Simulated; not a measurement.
# V_O (0) in a 54-atom cell of SrO (Fm-3m), part 2 of 2

One charge state (0) of a vacancy in SrO (Fm-3m), run in a cell of 54 host atoms with 1 O taken out.

Plane-wave PAW DFT, r2SCAN; relaxation and single points of a defect supercell.

So far: Starting point; Geometry, r2SCAN.

### Step 3. Single point on the relaxed structure

Level of this step: plane-wave PAW DFT, r2SCAN; single point of a neutral defect supercell on the structure relaxed with r2SCAN; PAW set soft_1.

The relaxed structure is kept and the sampling changed to a 2×2×2 shifted mesh. This run also reports how far each state near the gap is spread.

The sampling is now a 2×2×2 shifted mesh.

q0.point/input.yaml reads:

```yaml
crystal:
  checkpoint: "../q0.relax.run"
  host: checkpoint
basis:
  ecutwfc: 500
  xc_grid: 2
hamiltonian:
  xc: r2scan
  pseudopotentials: { kind: paw, paw: { folder: soft_1 } }
kpoints:
  mp_grid: { grid: [2, 2, 2], shift: [0.5, 0.5, 0.5] }
scf:
  occupations: { method: fermi_dirac, width: 0.01 }
  max_iter: 100
output:
  forces: true
  eigenvalues: true
  charged_corrections:
    epsilon: 3.86
    static_epsilon: 21.43
    defect_position: [0.666667, 0.666667, 0.333333]
  eigenstates: { localisation: true }
  populations: true
  band_densities: [{ bands: [v1, v1] }, { bands: [c1, c1] }]
  write_density: true
  write_potential: true
  volumetric_format: npy
checkpoint:
  read: "../q0.relax.run"
  write: "../q0.point.run"
  compress: false
  write_wavefunctions: false
  write_every: 100000
```

Run with:

```bash
> dft run input.yaml --threads 4 --pin off --max-ram 15073MiB --backend cpu --events-out ev --progress --plain --runs-dir out
```

Numbers of over 12 decimals in the logs are rounded to 6 here.

Log:

```text
[...]
crystal.checkpoint: the structure is that of <dir>, a `relax` run, at its step 5: its result, under r2scan at a charge of 0 e; 53 atoms read, 0 with a starting moment; crystal.structure_sha256 for this input is
[...]
Crystal: 53 atoms, lattice volume = 1013.522 Å³
Basis set: ecut = 500 eV, 25821 PW (Γ), exchange–correlation on 180×180×180 points (8 copies of the dense FFT grid, shifted against one another)
Bands: 266, of which v1, the nominal top of the filled ones, is band 213 counted from 1 (212 counted from 0)
Symmetry: 1 space group operations
[...]
k-points: 4 of 8 (time reversal used)
[...]
SCF iter   7: F=-110856.551859 eV  HF=-110856.551859 eV  |F-HF|=1.11e-8  |Δ(HF+E_count)|=   1.90e-7  Δρ=2.67e-6  dr2=6.78e-8  dr2_τ=8.69e-9  ethr=2.35e-11  ⟨swp⟩=21.5  Hψ=12154  notcnv=0
SCF 1 converged in 7 iterations: F = -110856.551859 eV  dr2 = 6.78e-8
[...]
SCF converged after 7 iterations
Free energy (F): -110856.551859 eV
[...]
Internal energy: -110856.551859 eV  (E = F + TS)
E sigma→0 (E₀):  -110856.551859 eV
Fermi energy:    10.029237 eV
[...]
--- Forces (eV/Å), atoms counted from 1 ---
  atom   1  Sr     0.01242767     0.01319445    -0.00185178
  atom   2  O      0.01077875     0.00714930     0.05120059
  [... 7 atoms left out ...]
  atom  10  O     -0.02681443     0.02464365     0.00006788
  [... 16 atoms left out ...]
  atom  27  Sr     0.01298631     0.01126228     0.07501143
  [... 3 atoms left out ...]
  atom  31  Sr     0.00453279     0.07458005     0.01155697
  [... 1 atom left out ...]
  atom  33  Sr    -0.07553722    -0.00243245    -0.01172727
  atom  34  O      0.00320189    -0.02801549    -0.02713972
  [... 8 atoms left out ...]
  atom  43  Sr     0.07590227     0.00403887     0.01036964
  [... 1 atom left out ...]
  atom  45  Sr    -0.00151663    -0.07572140    -0.01219003
  atom  46  O     -0.02727333     0.00137069    -0.03038531
  [... 2 atoms left out ...]
  atom  49  Sr    -0.01290329    -0.01141851    -0.07117290
  atom  50  O     -0.02881419    -0.02580424     0.00396634
  [... 3 atoms left out ...]
  max |Σ_I F_I| component: 1.34e-2 eV/Å
--- Band table (eV) ---
[...]
[... further k-points left out ...]
--- Löwdin populations: 53 sites ---
  site symbol       q [e]
     0     Sr      8.3442
     1      O      7.3701
  [... 7 atoms left out ...]
     9      O      7.3720
  [... 16 atoms left out ...]
    26     Sr      8.4985
  [... 3 atoms left out ...]
    30     Sr      8.4983
  [... 1 atom left out ...]
    32     Sr      8.4984
    33      O      7.3721
  [... 8 atoms left out ...]
    42     Sr      8.4983
  [... 1 atom left out ...]
    44     Sr      8.4984
    45      O      7.3721
  [... 2 atoms left out ...]
    48     Sr      8.4986
    49      O      7.3720
  [... 3 atoms left out ...]
  spilling = 0.019121 (of n_electrons = 426.000000)
--- Band densities, each state counted as filled ---
  window                                       electrons  max residual (eV)  cut levels
  bands: [v1, v1]                               2.000000             2.6e-9           0
  bands: [c1, c1]                               2.000000             3.3e-4           1
```

The job ended after 2.4 min (4 threads of Arm Neoverse V2, shared host; peak memory 6.1 GiB).

Under r2SCAN at a 2×2×2 shifted mesh the largest force component on this structure is 0.08 eV/Å.

From eigenstates.tsv, first k-point; energies on the run's zero. The participation number counts the atoms that a state is spread over, of 53; bands count from 0.

| spin | band | energy (eV) | occupation | participation | largest share on | share |
| --- | --- | --- | --- | --- | --- | --- |
| both | 207 | 6.329 | 2.00 | 22.9 | O6 | 0.07 |
| both | 208 | 6.329 | 2.00 | 22.3 | O6 | 0.07 |
| both | 209 | 6.330 | 2.00 | 20.8 | O4 | 0.08 |
| both | 210 | 6.436 | 2.00 | 23.4 | O18 | 0.06 |
| both | 211 | 6.436 | 2.00 | 23.4 | O6 | 0.06 |
| both | 212 | 9.426 | 2.00 | 10.0 | Sr27 | 0.13 |
| both | 213 | 10.758 | 0.00 | 48.0 | Sr47 | 0.03 |
| both | 214 | 10.758 | 0.00 | 48.0 | Sr37 | 0.03 |
| both | 215 | 10.783 | 0.00 | 47.0 | Sr5 | 0.03 |
| both | 216 | 11.093 | 0.00 | 49.6 | Sr27 | 0.03 |
| both | 217 | 11.203 | 0.00 | 46.6 | Sr5 | 0.03 |

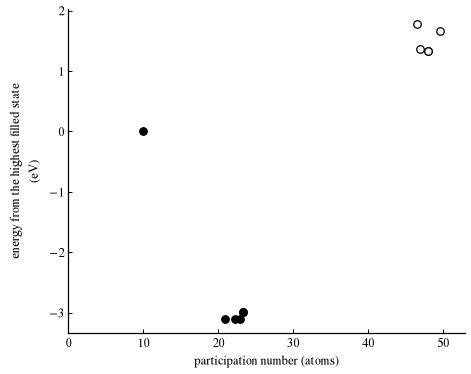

States next to the filling edge at the first k-point: energy against spread. Filled marks are occupied, open marks empty.

Under r2SCAN at the first k-point of a 2×2×2 shifted mesh, the highest filled state is spread over 10 of 53 atoms, and the lowest empty one, 1.33 eV above it, is spread over 48 of 53 atoms.

Löwdin populations of the atoms near the centre, and their excess over far atoms of the same element, which can also hold differences between inequivalent host sites (the log counts sites from 0):

| atom | distance from the centre (Å) | electrons | excess |
| --- | --- | --- | --- |
| Sr43 | 2.76 | 8.498 | 0.154 |
| Sr27 | 2.76 | 8.499 | 0.154 |
| Sr31 | 2.76 | 8.498 | 0.154 |
| Sr49 | 2.77 | 8.499 | 0.154 |
| Sr45 | 2.77 | 8.498 | 0.154 |
| Sr33 | 2.77 | 8.498 | 0.154 |
| O46 | 3.78 | 7.372 | 0.005 |
| O50 | 3.78 | 7.372 | 0.005 |

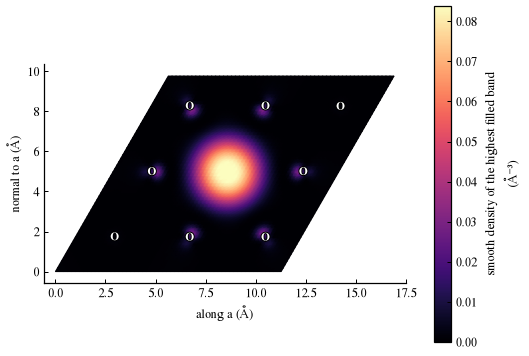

Smooth density of the highest filled band in the ac plane at fractional y = 0.667, through the centre, with atoms of O within 0.45 Å of it.

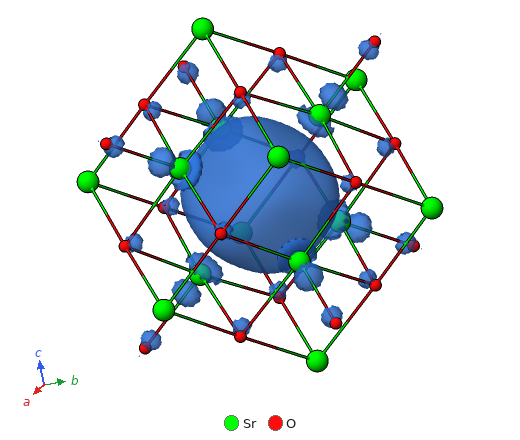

Surface of smooth density of the highest filled band = 0.015 Å⁻³, which holds about 70 % of the integral of its size. Atoms within 5.5 Å of the centre are drawn.

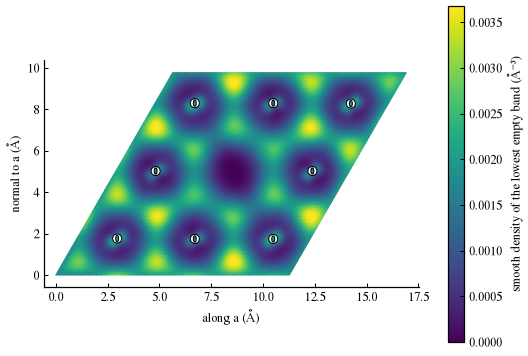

Smooth density of the lowest empty band in the ac plane at fractional y = 0.667, through the centre, with atoms of O within 0.45 Å of it.

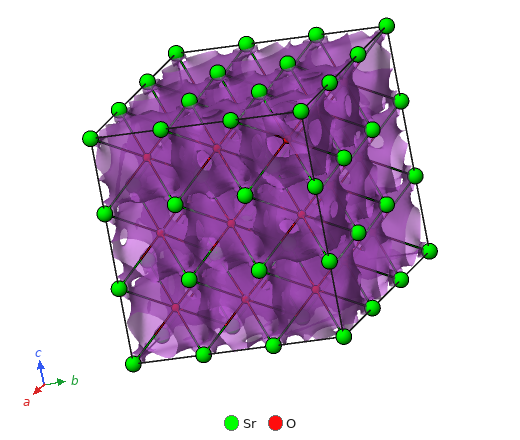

Surface of smooth density of the lowest empty band = 0.0021 Å⁻³, which holds about 70 % of the integral of its size. Bonds to atoms that aren't drawn are left out.

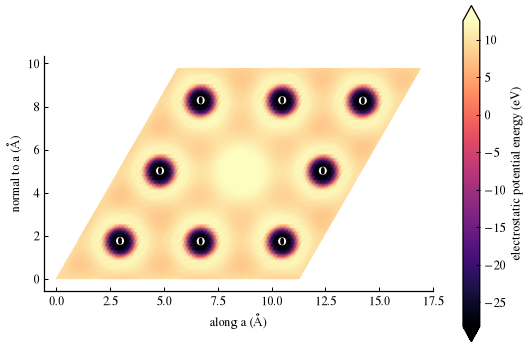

Electrostatic potential energy in the ac plane at fractional y = 0.667, through the centre, with atoms of O within 0.45 Å of it. With pseudopotentials it is smooth inside the atoms' cores, unlike the true potential.

From the caveats of place-levels on the r2SCAN run of this state at a 2×2×2 shifted mesh, each cut to its opening words:

- charge 0: its alignment with the host at atomic sites is doubtful: the cell is too small to show whether the defect's potential has decayed: take a larger one

### Step 4. What came out

```json
{
 "charge": "0",
 "total moment": "none, the run has no spin polarisation",
 "energy gained in the first finished relaxation of this state as set up": "0.47 eV, from the randomly displaced start",
 "largest displacement from the ideal sites": "0.11 Å",
 "atoms nearest to the centre": "Sr 2.76, Sr 2.76, Sr 2.76, Sr 2.77, Sr 2.77, Sr 2.77 Å",
 "highest filled state at the first k-point": "spread over 10 of 53 atoms",
 "lowest empty state at the first k-point": "1.33 eV above it, spread over 48 of 53 atoms"
}
```

At charge 0 the cell relaxes by 0.47 eV from its start (a figure that depends in part on that start) in its first finished relaxation; after the last one (r2SCAN) atoms stand up to 0.11 Å from the ideal sites; at the first k-point the highest filled state is spread over 10 of 53 atoms and the lowest empty one lies 1.33 eV above it. place-levels (r2SCAN) holds charge 0 at 0 μB, and puts (+1/0) at 2.99 eV and (0/−1) at 3.85 eV (with band filling) above the valence top, with a gap of 3.81 eV. The energy fell by 0.466 eV from the randomly displaced start; against the sites as typed, Sr45 ends farthest off, by 0.11 Å, once the mean shift is taken out. Limits: r2SCAN makes the gap too small and tends to spread out bound carriers.

[Logs are printed without paths, hosts, clocks, repeated set-up lines and the standing remarks that a program may print on its own settings, such as how far it seeks lower states.]

[Hosts, paths, dates, database ids (printed as entryN), source tags and the programs' standing remarks are cut or masked in the printed files.]

[A defect's name tells the site on which it was built; relaxed atoms can leave that site.]

[For some hosts the program warned that the k-mesh of the response run may be too coarse for force constants and the static dielectric constant; such warnings are not shown here.]
